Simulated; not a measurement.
# CClF2GeN: single points with varied inputs

Aim: run CClF2GeN under a spread of inputs, and see what each costs and gives.

The runs use an electronic-structure code, Gaussian basis; the settings change from run to run.

## (1) The geometry

The geometry comes from an earlier relaxation with PBE0-D4 in a triple-zeta def2 set; it is a stationary point.

SMILES `N#[C][Ge]([F])([F])[Cl]`, 6 atoms, charge 0, spin multiplicity 1.

Atoms are counted from 1 here; the program's logs count them from 0.

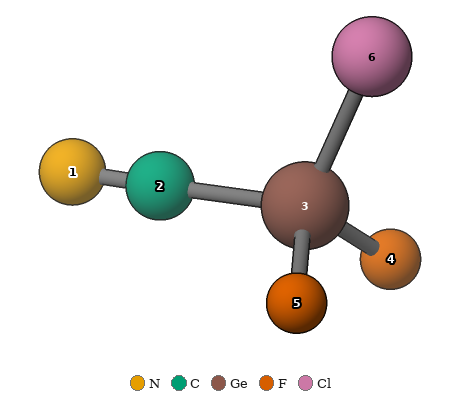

The structure; nitrogen amber, carbon teal, germanium brown, fluorine orange, chlorine pink; atoms are numbered from 1 in the order of the file.

## (2) revPBE0/aug-cc-pVTZ

Set apart from the defaults: a grid of angular degree 11, finite nuclei, D4 dispersion.

Contents of in.yaml:

```yaml
crystal:
  periodic: [false, false, false]
  atoms:
    - {symbol: N, position_ang: [1.817028, -1.347485, 1.163476]}
    - {symbol: C, position_ang: [1.001607, -0.757624, 0.607157]}
    - {symbol: Ge, position_ang: [-0.350838, 0.236422, -0.279970]}
    - {symbol: F, position_ang: [-1.525259, -0.850215, -0.860446]}
    - {symbol: F, position_ang: [0.340255, 0.992951, -1.639031]}
    - {symbol: Cl, position_ang: [-1.240693, 1.661953, 0.962613]}
basis:
  gaussian: {orbitals: aug-cc-pVTZ, final_grid: {core_spheres: 5, valence_spheres: 4, degree: 11}, nuclear_model: gaussian}
hamiltonian: {xc: {name: revPBE0}, dispersion: d4}
output: {forces: true}
```

Launch:

```console
> dft run in.yaml --threads 4 --pin off --events-out ev --progress --plain --max-ram 10444MiB
```

The program printed:

```text
Functional definition: revPBE0
  name "revPBE0"
  cite "Zhang & Yang, Phys. Rev. Lett. 80, 890 (1998) doi:10.1103/PhysRevLett.80.890"
  cite "Adamo & Barone, J. Chem. Phys. 110, 6158 (1999) doi:10.1063/1.478522"
  cite "Perdew, Burke & Ernzerhof, Phys. Rev. Lett. 77, 3865 (1996) doi:10.1103/PhysRevLett.77.3865"
  parameter a = 0.25
  parameter kappa = 1.245
  parameter beta = 0.06672455060314922
  exchange = (1 - a)*pbe_x(kappa = kappa, mu = beta*pi^2/3) + a*exact_x
  correlation = pbe_c(beta = beta)
1701 factors; their error is unknown
mean field evaluation 1: about -76991.5346 eV, gradient 6.4e1 eV
mean field evaluation 2: about -76977.5985 eV, gradient 1.1e2 eV
mean field evaluation 4: about -76998.2483 eV, gradient 7.7e0 eV
mean field evaluation 8: about -76998.3321 eV, gradient 1.7e0 eV
mean field evaluation 16: about -76998.5812 eV, gradient 6.1e-5 eV
mean field -76998.58124909 eV, -2829.6456693911 hartree, gradient 6.1e-5 eV, S^2 0.000000; 0 other end points of the search recorded, 0 dependent functions left out
the calculation of the forces begins
reference -76998.58131915 eV, -2829.6456719659 hartree; 40, 40 occupied and 253, 253 virtual orbitals, 1701 factors
Total energy: -76998.97671383 eV, -2829.6602024521 hartree
Atom 0 at     1.817028    -1.347485     1.163476 Å, force     0.170556    -0.086445     0.204502 eV/Å
Atom 1 at     1.001607    -0.757624     0.607157 Å, force    -0.103070     0.034034    -0.166843 eV/Å
Atom 2 at    -0.350838     0.236422    -0.279970 Å, force    -0.088742     0.098885     0.021360 eV/Å
Atom 3 at    -1.525259    -0.850215    -0.860446 Å, force    -0.052142    -0.108651    -0.071148 eV/Å
Atom 4 at     0.340255     0.992951    -1.639031 Å, force     0.068440     0.010700    -0.121626 eV/Å
Atom 5 at    -1.240693     1.661953     0.962613 Å, force     0.004959     0.051478     0.133755 eV/Å
Dipole moment:    -0.247988     0.272829     0.051969 e Å
```

Wall time 4.8 s (4 threads of Intel Xeon 6975P-C, shared host); peak memory 1.2 GiB.

Largest force 0.280 eV/Å, dipole 1.79 D.

## (3) HF/def2-SVPD

Set apart from the defaults: unrestricted orbitals, atoms shaken by 0.15 Å, density fitting with cc-pVTZ-jkfit.

Contents of in.yaml:

```yaml
crystal:
  periodic: [false, false, false]
  atoms:
    - {symbol: N, position_ang: [1.943972, -1.440014, 1.100928]}
    - {symbol: C, position_ang: [0.968477, -0.849638, 0.461851]}
    - {symbol: Ge, position_ang: [-0.248179, 0.286079, -0.285978]}
    - {symbol: F, position_ang: [-1.349517, -0.679735, -1.080369]}
    - {symbol: F, position_ang: [0.460836, 0.808025, -1.659050]}
    - {symbol: Cl, position_ang: [-1.249759, 1.732092, 1.188509]}
basis:
  gaussian: {orbitals: def2-SVPD, fitting: {mean_field: cc-pVTZ-jkfit}}
magnetization: {spin_polarized: true, initial_magnetization: 0}
hamiltonian: {xc: {name: HF}}
```

Same command.

The program printed:

```text
Functional definition: HF
  name "HF"
  cite "Fock, Z. Phys. 61, 126 (1930) doi:10.1007/BF01340294"
  parent pbe
  exchange = exact_x
  correlation = 0
644 factors; integrals over basis functions are off by at most 2.7e-1 eV
mean field evaluation 1: about -76879.9969 eV, gradient 3.3e1 eV
mean field evaluation 2: about -76881.0042 eV, gradient 3.1e1 eV
mean field evaluation 4: about -76884.7025 eV, gradient 2.5e0 eV
mean field evaluation 8: about -76884.7366 eV, gradient 1.9e-5 eV
mean field evaluation 16: about -76885.3634 eV, gradient 7.8e-2 eV
mean field evaluation 32: about -76885.3636 eV, gradient 2.5e-5 eV
mean field -76885.36364309 eV, -2825.4849991122 hartree, gradient 2.5e-5 eV, S^2 0.920872; 4 other end points of the search recorded, 0 dependent functions left out
reference -76885.36364309 eV, -2825.4849991122 hartree; 40, 40 occupied and 111, 111 virtual orbitals, 644 factors
Total energy: -76885.36364309 eV, -2825.4849991122 hartree
```

It took 3.5 s on 4 threads of Intel Xeon 6975P-C, shared host; peak memory 0.4 GiB.

⟨S²⟩ 0.921. The spin excess of 0.92 shows a contaminated determinant.

## (4) B97M-V/6-31G*

This run has relativity set to none.

Contents of in.yaml:

```yaml
crystal:
  periodic: [false, false, false]
  atoms:
    - {symbol: N, position_ang: [1.817028, -1.347485, 1.163476]}
    - {symbol: C, position_ang: [1.001607, -0.757624, 0.607157]}
    - {symbol: Ge, position_ang: [-0.350838, 0.236422, -0.279970]}
    - {symbol: F, position_ang: [-1.525259, -0.850215, -0.860446]}
    - {symbol: F, position_ang: [0.340255, 0.992951, -1.639031]}
    - {symbol: Cl, position_ang: [-1.240693, 1.661953, 0.962613]}
basis:
  gaussian: {orbitals: "6-31G*"}
hamiltonian: {xc: {name: B97M-V}, pseudopotentials: {relativity: none}}
output: {forces: true}
```

Launched as before.

The program printed (excerpt; [...] marks lines left out):

```text
Functional definition: B97M-V
  name "B97M-V"
  cite "Mardirossian & Head-Gordon, J. Chem. Phys. 142, 074111 (2015) doi:10.1063/1.4907719"
  cite "Becke, J. Chem. Phys. 107, 8554 (1997) doi:10.1063/1.475007"
  cite "Vydrov & Van Voorhis, J. Chem. Phys. 133, 244103 (2010) doi:10.1063/1.3521275"
  # Of w^i u^j: cxij and so on, Table III.
[...]
  gx(w, u) = cx00 + cx01*u + cx02*u^2 + (cx10 + cx11*u)*w
  gss(w, u) = css00 + css02*u^2 + css10*w + (css32*w^3 + css42*w^4)*u^2
  gos(w, u) = cos00 + cos01*u + cos03*u^3 + cos10*w + cos32*w^3*u^2
[...]
      + integral(e_c_pw_mod_opposite_spin*gos(b97_w_opposite, b97_u_opposite)) + vv10(b, c)
1173 factors; their error is unknown
[...]
mean field -76979.77093304 eV, -2828.9544030265 hartree, gradient 3.0e-5 eV, S^2 0.000000; 0 other end points of the search recorded, 0 dependent functions left out
[...]
reference -76979.77098940 eV, -2828.9544050975 hartree; 40, 40 occupied and 74, 74 virtual orbitals, 1173 factors
Total energy: -76979.77098940 eV, -2828.9544050975 hartree
Atom 0 at     1.817028    -1.347485     1.163476 Å, force     0.994569    -0.722558     0.672108 eV/Å
Atom 1 at     1.001607    -0.757624     0.607157 Å, force    -1.069128     0.796610    -0.675962 eV/Å
Atom 2 at    -0.350838     0.236422    -0.279970 Å, force     0.226080    -0.278011    -0.115870 eV/Å
Atom 3 at    -1.525259    -0.850215    -0.860446 Å, force    -0.068751    -0.040193    -0.014178 eV/Å
Atom 4 at     0.340255     0.992951    -1.639031 Å, force     0.026627     0.054053    -0.054014 eV/Å
Atom 5 at    -1.240693     1.661953     0.962613 Å, force    -0.109397     0.190099     0.187917 eV/Å
Dipole moment:    -0.207337     0.216589     0.016215 e Å
```

Run time: 1.9 s. Hardware: 4 threads of Intel Xeon 6975P-C, shared host.

Largest force 1.495 eV/Å, dipole 1.44 D.

## (5) SPW92/def2-mTZVP

in.yaml: that of step 4 with these lines changed.

```diff
@@ -10,4 +10,4 @@
 basis:
-  gaussian: {orbitals: "6-31G*"}
-hamiltonian: {xc: {name: B97M-V}, pseudopotentials: {relativity: none}}
+  gaussian: {orbitals: def2-mTZVP}
+hamiltonian: {xc: {name: SPW92}}
 output: {forces: true}
```

Launched as before.

The program printed (excerpt; [...] marks lines left out):

```text
Functional definition: SPW92
  name "SPW92"
  cite "Dirac, Proc. Camb. Phil. Soc. 26, 376 (1930) doi:10.1017/S0305004100016108"
  cite "Slater, Phys. Rev. 81, 385 (1951) doi:10.1103/PhysRev.81.385"
  cite "Perdew & Wang, Phys. Rev. B 45, 13244 (1992) doi:10.1103/PhysRevB.45.13244"
[...]
1180 factors; their error is unknown
[...]
mean field -76825.29316483 eV, -2823.2774497533 hartree, gradient 3.5e-5 eV, S^2 0.000000; 0 other end points of the search recorded, 0 dependent functions left out
[...]
reference -76825.29319423 eV, -2823.2774508339 hartree; 40, 40 occupied and 94, 94 virtual orbitals, 1180 factors
Total energy: -76825.29319423 eV, -2823.2774508339 hartree
Atom 0 at     1.817028    -1.347485     1.163476 Å, force     0.811251    -0.588955     0.549268 eV/Å
Atom 1 at     1.001607    -0.757624     0.607157 Å, force    -0.970640     0.705943    -0.654675 eV/Å
Atom 2 at    -0.350838     0.236422    -0.279970 Å, force     0.217901    -0.125707     0.225049 eV/Å
Atom 3 at    -1.525259    -0.850215    -0.860446 Å, force    -0.091206    -0.087976    -0.045223 eV/Å
Atom 4 at     0.340255     0.992951    -1.639031 Å, force     0.056923     0.058381    -0.107068 eV/Å
Atom 5 at    -1.240693     1.661953     0.962613 Å, force    -0.024229     0.038314     0.032649 eV/Å
Dipole moment:    -0.235498     0.262776     0.058069 e Å
```

Wall time 0.5 s (4 threads of Intel Xeon 6975P-C, shared host).

Largest force 1.367 eV/Å, dipole 1.72 D.

## (6) PBEsol/cc-pVDZ

Options: coordinates scaled by 0.92, D3(BJ) dispersion.

Contents of in.yaml:

```yaml
crystal:
  periodic: [false, false, false]
  atoms:
    - {symbol: N, position_ang: [1.671666, -1.239686, 1.070398]}
    - {symbol: C, position_ang: [0.921479, -0.697014, 0.558584]}
    - {symbol: Ge, position_ang: [-0.322771, 0.217508, -0.257572]}
    - {symbol: F, position_ang: [-1.403238, -0.782198, -0.791610]}
    - {symbol: F, position_ang: [0.313034, 0.913515, -1.507909]}
    - {symbol: Cl, position_ang: [-1.141438, 1.528996, 0.885604]}
basis:
  gaussian: {orbitals: cc-pVDZ}
hamiltonian: {xc: {name: PBEsol}, dispersion: d3bj}
output: {forces: true}
```

Same command.

The program printed (excerpt; [...] marks lines left out):

```text
Functional definition: PBEsol
  name "PBEsol"
  cite "Perdew et al., Phys. Rev. Lett. 100, 136406 (2008) doi:10.1103/PhysRevLett.100.136406"
  cite "Perdew, Burke & Ernzerhof, Phys. Rev. Lett. 77, 3865 (1996) doi:10.1103/PhysRevLett.77.3865"
  parent pbesol
[...]
1289 factors; their error is unknown
[...]
mean field -76893.74609609 eV, -2825.7930485781 hartree, gradient 1.8e-5 eV, S^2 0.000000; 0 other end points of the search recorded, 0 dependent functions left out
[...]
reference -76893.74612440 eV, -2825.7930496185 hartree; 40, 40 occupied and 61, 61 virtual orbitals, 1289 factors
Total energy: -76893.81231163 eV, -2825.7954819543 hartree
Atom 0 at     1.671666    -1.239686     1.070398 Å, force    13.680527    -9.902269     9.320263 eV/Å
Atom 1 at     0.921479    -0.697014     0.558584 Å, force   -10.354610     7.468550    -7.113665 eV/Å
Atom 2 at    -0.322771     0.217508    -0.257572 Å, force     1.806984    -0.046427     4.220685 eV/Å
Atom 3 at    -1.403238    -0.782198    -0.791610 Å, force    -6.083853    -5.602901    -3.017664 eV/Å
Atom 4 at     0.313034     0.913515    -1.507909 Å, force     3.551876     3.917390    -7.039202 eV/Å
Atom 5 at    -1.141438     1.528996     0.885604 Å, force    -2.600923     4.165657     3.629584 eV/Å
Dipole moment:    -0.233662     0.241650     0.012456 e Å
```

It took 0.55 s on 4 threads of Intel Xeon 6975P-C, shared host.

Largest force 19.289 eV/Å, dipole 1.62 D.

## (7) B2PLYP/6-31G

This run has charge -1, multiplicity 2, coordinates scaled by 0.92.

in.yaml: that of step 6 with these lines changed.

```diff
@@ -10,4 +10,6 @@
 basis:
-  gaussian: {orbitals: cc-pVDZ}
-hamiltonian: {xc: {name: PBEsol}, dispersion: d3bj}
+  gaussian: {orbitals: 6-31G}
+total_charge: -1
+magnetization: {spin_polarized: true, initial_magnetization: 1}
+hamiltonian: {xc: {name: B2PLYP}}
 output: {forces: true}
```

The command is unchanged.

The program printed (excerpt; [...] marks lines left out):

```text
Functional definition: B2PLYP
  name "B2PLYP"
  cite "Grimme, J. Chem. Phys. 124, 034108 (2006) doi:10.1063/1.2148954"
  cite "Becke, Phys. Rev. A 38, 3098 (1988) doi:10.1103/PhysRevA.38.3098"
  cite "Lee, Yang & Parr, Phys. Rev. B 37, 785 (1988) doi:10.1103/PhysRevB.37.785"
[...]
814 factors; integrals over basis functions are off by at most 1.5e-4 eV
[...]
mean field -76957.29328873 eV, -2828.1283648339 hartree, gradient 5.7e-6 eV, S^2 0.757090; 5 other end points of the search recorded, 0 dependent functions left out
18 core orbitals not correlated: weight in the atoms' cores, before any rotation towards them, 1.000 or more for the frozen orbitals, at most 0.000 for the correlated occupied ones
reference -76957.29344947 eV, -2828.1283707408 hartree; 23, 22 occupied and 37, 38 virtual orbitals, 814 factors
second order -22.10169674 eV of doubles, -0.00000000 eV of singles
[...]
Total energy: -76963.26090758 eV, -2828.3476707818 hartree
Atom 0 at     1.671666    -1.239686     1.070398 Å, force    17.815914   -12.915941    12.087818 eV/Å
Atom 1 at     0.921479    -0.697014     0.558584 Å, force   -15.406566    11.307013   -10.121990 eV/Å
Atom 2 at    -0.322771     0.217508    -0.257572 Å, force     6.381126    -3.602813     6.757624 eV/Å
Atom 3 at    -1.403238    -0.782198    -0.791610 Å, force    -7.594660    -5.849289    -4.731259 eV/Å
Atom 4 at     0.313034     0.913515    -1.507909 Å, force     3.007511     4.625790    -9.157427 eV/Å
Atom 5 at    -1.141438     1.528996     0.885604 Å, force    -4.203325     6.435239     5.165233 eV/Å
Dipole moment:    -0.749623     0.629329    -0.305888 e Å
```

Wall time 4.6 s (4 threads of Intel Xeon 6975P-C, shared host); peak memory 0.33 GiB.

Largest force 25.107 eV/Å, ⟨S²⟩ 0.757.

## (8) HSE06/cc-pVDZ

Options: a grid of angular degree 47.

Contents of in.yaml:

```yaml
crystal:
  periodic: [false, false, false]
  atoms:
    - {symbol: N, position_ang: [1.817028, -1.347485, 1.163476]}
    - {symbol: C, position_ang: [1.001607, -0.757624, 0.607157]}
    - {symbol: Ge, position_ang: [-0.350838, 0.236422, -0.279970]}
    - {symbol: F, position_ang: [-1.525259, -0.850215, -0.860446]}
    - {symbol: F, position_ang: [0.340255, 0.992951, -1.639031]}
    - {symbol: Cl, position_ang: [-1.240693, 1.661953, 0.962613]}
basis:
  gaussian: {orbitals: cc-pVDZ, final_grid: {core_spheres: 20, valence_spheres: 16, degree: 47}}
hamiltonian: {xc: {name: HSE06}}
output: {forces: true}
```

Launched as before.

The program printed (excerpt; [...] marks lines left out):

```text
Functional definition: HSE06
  name "HSE06"
  cite "Heyd, Scuseria & Ernzerhof, J. Chem. Phys. 118, 8207 (2003) doi:10.1063/1.1564060"
  cite "Krukau, Vydrov, Izmaylov & Scuseria, J. Chem. Phys. 125, 224106 (2006) doi:10.1063/1.2404663"
  cite "Heyd & Scuseria, J. Chem. Phys. 120, 7274 (2004) doi:10.1063/1.1668634"
  cite "Ernzerhof & Perdew, J. Chem. Phys. 109, 3313 (1998) doi:10.1063/1.476928"
  cite "Perdew, Burke & Ernzerhof, Phys. Rev. Lett. 77, 3865 (1996) doi:10.1103/PhysRevLett.77.3865"
  parent pbe
[...]
  # The whole range is PBE's own exchange, as in plane waves. The composition of these papers is wPBEh.
[...]
1051 factors; integrals over basis functions are off by at most 5.0e-4 eV
74 factors; integrals over basis functions are off by at most 2.3e-7 eV
[...]
mean field -76983.54358651 eV, -2829.0930454842 hartree, gradient 2.0e-5 eV, S^2 0.000000; 0 other end points of the search recorded, 0 dependent functions left out
[...]
reference -76983.54361455 eV, -2829.0930465147 hartree; 40, 40 occupied and 61, 61 virtual orbitals, 1051 factors
Total energy: -76983.54361455 eV, -2829.0930465147 hartree
Atom 0 at     1.817028    -1.347485     1.163476 Å, force     1.034430    -0.750470     0.701342 eV/Å
Atom 1 at     1.001607    -0.757624     0.607157 Å, force    -0.984638     0.721765    -0.650432 eV/Å
Atom 2 at    -0.350838     0.236422    -0.279970 Å, force     0.341608    -0.064540     0.666232 eV/Å
Atom 3 at    -1.525259    -0.850215    -0.860446 Å, force    -0.580470    -0.521817    -0.271507 eV/Å
Atom 4 at     0.340255     0.992951    -1.639031 Å, force     0.333536     0.381251    -0.653006 eV/Å
Atom 5 at    -1.240693     1.661953     0.962613 Å, force    -0.144465     0.233810     0.207371 eV/Å
Dipole moment:    -0.209789     0.235779     0.055756 e Å
```

Run time: 1.6 s. Hardware: 4 threads of Intel Xeon 6975P-C, shared host; peak memory 0.28 GiB.

Largest force 1.458 eV/Å, dipole 1.54 D.

## (9) MP2/aug-pcseg-2

This run has charge +1, multiplicity 2, a grid of angular degree 11, the search for lower states set to full.

in.yaml: that of step 8 with these lines changed.

```diff
@@ -10,4 +10,8 @@
 basis:
-  gaussian: {orbitals: cc-pVDZ, final_grid: {core_spheres: 20, valence_spheres: 16, degree: 47}}
-hamiltonian: {xc: {name: HSE06}}
+  gaussian: {orbitals: aug-pcseg-2, final_grid: {core_spheres: 5, valence_spheres: 4, degree: 11}}
+total_charge: 1
+magnetization: {spin_polarized: true, initial_magnetization: 1}
+hamiltonian: {xc: {name: HF}}
+correlation: {method: mp2}
+scf: {lower_state_search: full}
 output: {forces: true}
```

The command is unchanged.

The program printed (excerpt; [...] marks lines left out):

```text
Functional definition: HF
  name "HF"
  cite "Fock, Z. Phys. 61, 126 (1930) doi:10.1007/BF01340294"
  parent pbe
[...]
1910 factors; integrals over basis functions are off by at most 7.0e-4 eV
[...]
mean field -76895.81899409 eV, -2825.8692261748 hartree, gradient 2.3e-6 eV, S^2 0.758267; 26 other end points of the search recorded, 0 dependent functions left out
18 core orbitals not correlated: weight in the atoms' cores, before any rotation towards them, 1.000 or more for the frozen orbitals, at most 0.000 for the correlated occupied ones
reference -76895.81899409 eV, -2825.8692261748 hartree; 22, 21 occupied and 253, 254 virtual orbitals, 1910 factors
second order -30.44466416 eV of doubles, -0.00000000 eV of singles
[...]
Total energy: -76926.26365825 eV, -2826.9880469465 hartree
Atom 0 at     1.817028    -1.347485     1.163476 Å, force     5.425538    -3.926986     3.697317 eV/Å
Atom 1 at     1.001607    -0.757624     0.607157 Å, force    -3.981391     2.887312    -2.699359 eV/Å
Atom 2 at    -0.350838     0.236422    -0.279970 Å, force    -3.189962     2.321522    -2.146059 eV/Å
Atom 3 at    -1.525259    -0.850215    -0.860446 Å, force     0.851142     0.044660     0.476320 eV/Å
Atom 4 at     0.340255     0.992951    -1.639031 Å, force     0.203474    -0.595332     0.746624 eV/Å
Atom 5 at    -1.240693     1.661953     0.962613 Å, force     0.691199    -0.731176    -0.074844 eV/Å
Dipole moment:     0.866311    -0.544742     0.786028 e Å
```

Run time: 4.2 min. Hardware: 4 threads of Intel Xeon 6975P-C, shared host; peak memory 1.7 GiB.

Largest force 7.650 eV/Å, ⟨S²⟩ 0.758.

## (10) B97M-V/def2-mTZVPP

in.yaml: that of step 9 with these lines changed.

```diff
@@ -10,8 +10,3 @@
 basis:
-  gaussian: {orbitals: aug-pcseg-2, final_grid: {core_spheres: 5, valence_spheres: 4, degree: 11}}
-total_charge: 1
-magnetization: {spin_polarized: true, initial_magnetization: 1}
-hamiltonian: {xc: {name: HF}}
-correlation: {method: mp2}
-scf: {lower_state_search: full}
-output: {forces: true}
+  gaussian: {orbitals: def2-mTZVPP}
+hamiltonian: {xc: {name: B97M-V}}
```

Same command.

The program printed (excerpt; [...] marks lines left out):

```text
Functional definition: B97M-V
  name "B97M-V"
  cite "Mardirossian & Head-Gordon, J. Chem. Phys. 142, 074111 (2015) doi:10.1063/1.4907719"
  cite "Becke, J. Chem. Phys. 107, 8554 (1997) doi:10.1063/1.475007"
  cite "Vydrov & Van Voorhis, J. Chem. Phys. 133, 244103 (2010) doi:10.1063/1.3521275"
  # Of w^i u^j: cxij and so on, Table III.
[...]
  gx(w, u) = cx00 + cx01*u + cx02*u^2 + (cx10 + cx11*u)*w
  gss(w, u) = css00 + css02*u^2 + css10*w + (css32*w^3 + css42*w^4)*u^2
  gos(w, u) = cos00 + cos01*u + cos03*u^3 + cos10*w + cos32*w^3*u^2
[...]
      + integral(e_c_pw_mod_opposite_spin*gos(b97_w_opposite, b97_u_opposite)) + vv10(b, c)
1247 factors; their error is unknown
[...]
mean field -76991.56817048 eV, -2829.3879435060 hartree, gradient 2.5e-5 eV, S^2 0.000000; 0 other end points of the search recorded, 0 dependent functions left out
reference -76991.56821544 eV, -2829.3879451580 hartree; 40, 40 occupied and 114, 114 virtual orbitals, 1247 factors
Total energy: -76991.56821544 eV, -2829.3879451580 hartree
```

Run time: 2 s. Hardware: 4 threads of Intel Xeon 6975P-C, shared host; peak memory 0.29 GiB.

## (11) The runs in one table

| level | charge | multiplicity | geometry | functions | energy (eV) | time |
| --- | --- | --- | --- | --- | --- | --- |
| revPBE0/aug-cc-pVTZ | 0 | 1 | relaxed | 293 | -76998.977 | 4.8 s |
| HF/def2-SVPD | 0 | 1 | shaken | 151 | -76885.364 | 3.5 s |
| B97M-V/6-31G* | 0 | 1 | relaxed | 114 | -76979.771 | 1.9 s |
| SPW92/def2-mTZVP | 0 | 1 | relaxed | 134 | -76825.293 | 0.5 s |
| PBEsol/cc-pVDZ | 0 | 1 | scaled | 101 | -76893.812 | 0.55 s |
| B2PLYP/6-31G | -1 | 2 | scaled | 78 | -76963.261 | 4.6 s |
| HSE06/cc-pVDZ | 0 | 1 | relaxed | 101 | -76983.544 | 1.6 s |
| MP2/aug-pcseg-2 | 1 | 2 | relaxed | 293 | -76926.264 | 4.2 min |
| B97M-V/def2-mTZVPP | 0 | 1 | relaxed | 154 | -76991.568 | 2 s |

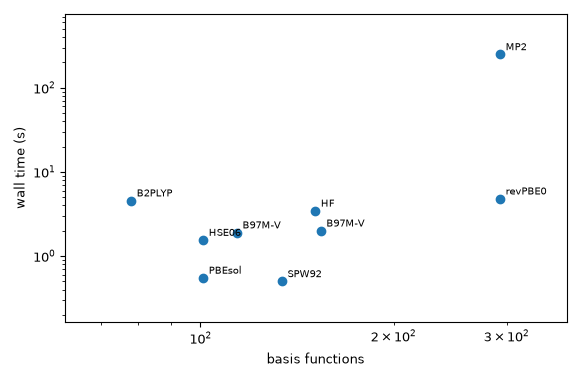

Wall time against the number of basis functions (shared host).

## (12) Results

| quantity | value |
| --- | --- |
| runs | 9 |
| quickest | SPW92/def2-mTZVP, 0.5 s |
| slowest | MP2/aug-pcseg-2, 4.2 min |
| spread of total energies, same state and geometry | 173.7 eV |
| dipole, same state and geometry | 1.44 to 1.79 D |

**Reading.** Run time spans a factor of 499, from SPW92/def2-mTZVP to MP2/aug-pcseg-2. The jobs differ in tasks and options as well as level. The totals spread over 174 eV; they can't be compared across methods or bases. At the PBE0-D4/def2-TZVP geometry and in the same state, the sound runs without point charges leave forces up to 1.49 eV/Å (B97M-V/6-31G*), against 19.3 eV/Å where the atoms were moved. At that geometry and state the dipole changes by 24 % between the lowest and highest value.
